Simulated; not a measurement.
# Refractive index and extinction of selenium

Selenium (Se), trigonal, space group P3₁21 (No. 152); a = 4.366 Å and c = 4.954 Å. The response was computed with PBEsol and spin–orbit coupling, from independent transitions between the bands, on a mesh of 9 × 9 × 7 k-points with the bands interpolated in between, with Gaussian lines of 0.17 eV full width. The curves follow from the dielectric function for the field along the optic axis.

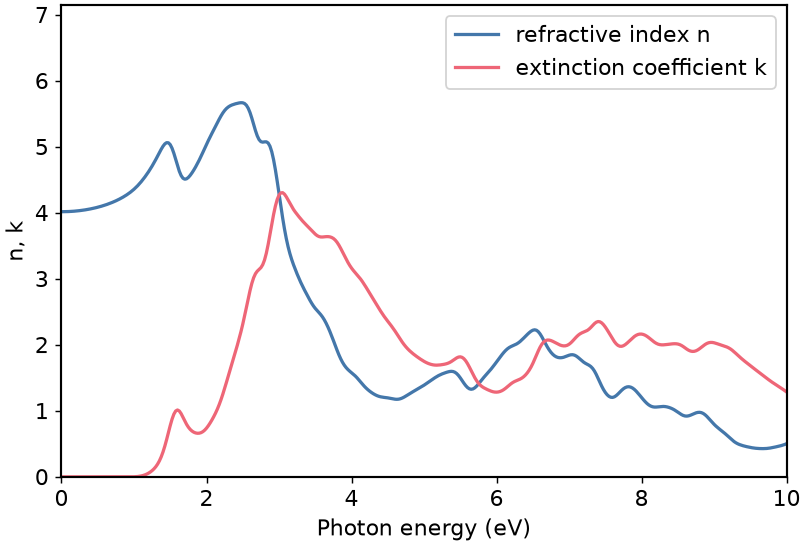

n is largest at 2.5 eV, with 5.67. k, which sets how fast the wave dies away, is largest at 3.0 eV (4.30). Past its maximum n falls steeply while k is large: the anomalous dispersion of a strong absorption band.

Local fields are left out. PBEsol as a rule gives too small a gap, so direct absorption probably starts at a higher energy in the real crystal.

Measured cost: 7.2 min on 4 threads of Intel Xeon Platinum 8259CL at 2.50GHz (Skylake/Cascade Lake), shared host (SCF, optical response and bands, PBEsol, spin-orbit, Se, 3 atoms, k-mesh 6×6×5, cutoff 420 eV, dense mesh 9×9×7).
